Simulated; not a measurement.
System: TePtS (model structure).

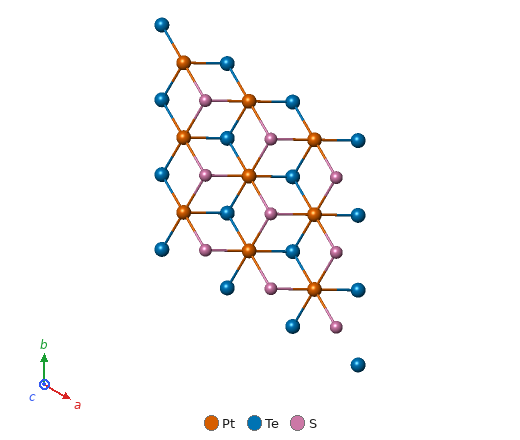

The structure (platinum orange, tellurium blue, sulfur pink). Bonds to atoms that aren't drawn are left out. 3×3×1 cells are drawn. Some periodic images of atoms are drawn too.

The cell holds 3 atoms: 1 Pt, 1 Te and 1 S. Its edges and angles: a = 3.886 Å, b = 3.829 Å, c = 28.936 Å, α = 90.0°, β = 90.0°, γ = 120.5°. All Se replaced by S in a single layer of TePtSe. Vacuum lies along c.

```xyz
3
Lattice="3.8855 0.0000 0.0000 -1.9428 3.2990 0.0000 0.0000 0.0000 28.9358" Properties=species:S:1:pos:R:3
Pt    0.0000    2.1993    9.4319
Te    0.0000    0.0000    7.9951
S     1.9428    1.0997   10.6196
```

Level of theory: DFT, PBE, plane-wave PAW, default files, scalar-relativistic, independent-particle optical response without local fields. Run with response mesh 14×14×1, line width 0.1 eV, cutoff 420 eV, fixed occupations, geometry relaxed. Values taken over the cell's volume include its vacuum. The atoms keep their fractional positions in the strained cell; they aren't relaxed. Excitons and phonon-assisted transitions are missing, and so are local fields; PBE gaps are as a rule too small, which pulls the onset down and the polarisability up.

Give the Im polarisability per area against photon energy at this level of theory.

Light drives vertical transitions, so the absorption sets in only above the least direct gap, 1.17 eV, apart from the broadening. The most distinct maxima of the Im polarisability per area (E ∥ x) lie at 1.30, 2.65 and 5.75 eV, the highest at 1.3 eV. It passes 3 % of its top at 1.05 eV.

The Im polarisability per area has structure finer than the step of the table below, so its rows give means over 0.5 eV, whole bins alone (the curve runs from 0 to 10 eV). Peaks (eV: height): E ∥ x 1.30: 17.6, 2.65: 11.1, 5.75: 5.76; E ∥ y 1.30: 14.4, 2.65: 11.0, 5.75: 6.34.

The Im polarisability per area by photon energy; means over each step:

| photon energy (eV) | E ∥ x (Å) | E ∥ y (Å) |
| --- | --- | --- |
| 0.5 | 0 | 0 |
| 1.0 | 3.71 | 2.81 |
| 1.5 | 15.9 | 13.4 |
| 2.0 | 10.7 | 10.6 |
| 2.5 | 9.02 | 9.00 |
| 3.0 | 7.40 | 7.53 |
| 3.5 | 3.77 | 3.82 |
| 4.0 | 2.76 | 3.01 |
| 4.5 | 2.55 | 2.54 |
| 5.0 | 2.65 | 2.53 |
| 5.5 | 4.73 | 4.83 |
| 6.0 | 4.50 | 4.71 |
| 6.5 | 3.41 | 3.49 |
| 7.0 | 1.55 | 1.52 |
| 7.5 | 1.20 | 1.26 |
| 8.0 | 1.05 | 1.11 |
| 8.5 | 1.13 | 1.17 |
| 9.0 | 1.37 | 1.44 |
| 9.5 | 1.29 | 1.32 |

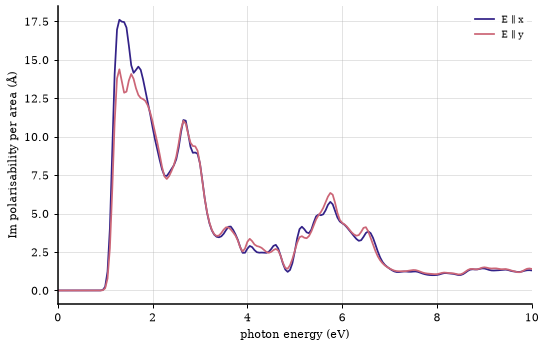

Im polarisability per area, plotted against photon energy.

The run (SCF and optical response, PBE, TePtS, 3 atoms, k-mesh 8×8×1, cutoff 420 eV, dense mesh 14×14×1) took 40 s on 4 threads of AMD EPYC 9R45 (Zen 5), shared host.

[Logs are printed without paths, hosts, clocks, repeated set-up lines and the standing remarks that a program may print on its own settings, such as how far it seeks lower states.]

[Hosts, paths, dates, database ids (printed as entryN), source tags and the programs' standing remarks are cut or masked in the printed files.]
